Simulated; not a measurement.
# Band structure of InP, by element

InP (space group F4̄3m, No. 216), a = 5.861 Å. A PBE calculation with spin–orbit coupling by the program (a plane-wave cutoff of 420 eV and 8 × 8 × 8 k-points). The size of the dots shows how much of each state lies on each element, as shares of the weight projected on atoms.

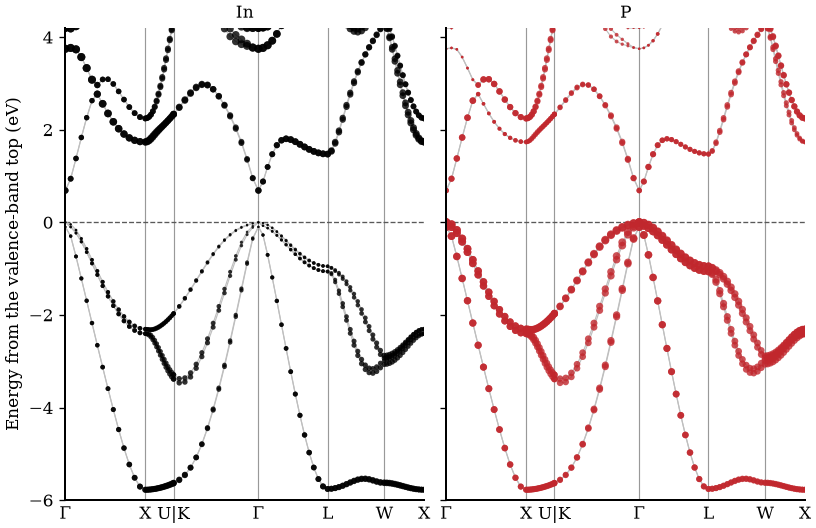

At the valence-band top, at Γ, 94 % of the weight lies on P and 6 % on In. At the conduction-band bottom, at Γ, 57 % of the weight lies on In and 43 % on P. Both band edges lie at Γ on this path. The gap is 0.69 eV and direct on this path, to within 0.01 eV. PBE as a rule gives too small a gap, so the measured one is probably larger.

Cost of the run (SCF, bands and DOS, PBE, spin-orbit, InP, 2 atoms, k-mesh 8×8×8, cutoff 420 eV, dense mesh 14×14×14): 37 s of wall time on 2 threads of Arm Neoverse V2, shared host.
